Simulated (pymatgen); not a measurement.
# ZnF₂: powder lines when the lattice is scaled

ZnF₂ in the orthorhombic space group Pbcn, a = 4.681 Å, b = 5.656 Å and c = 5.143 Å (computed by DFT). Kinematic patterns for Cu Kα₁ radiation (1.5406 Å), computed for this cell and for copies with all axes scaled by +0.5 % and +1.0 %.

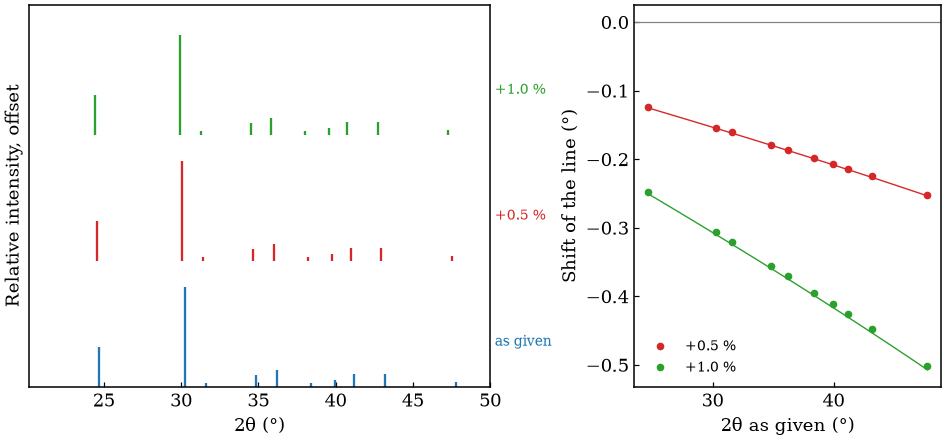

When every axis grows by 1.0 %, (110) at 24.66° moves by −0.25° and (022) at 47.77° by −0.50°. Differentiating Bragg's law gives Δ(2θ) = −2 tan θ · Δd/d (the curves on the right), so the same strain shifts lines at high angles most. That's why lattice constants are best taken from them. The run says nothing on whether this crystal structure is the stable one.

What the underlying runs cost (pymatgen, X-ray powder pattern, ZnF2): 3 runs, 1.1 to 1.3 s each, on 1 thread of Arm Neoverse V2, shared host.
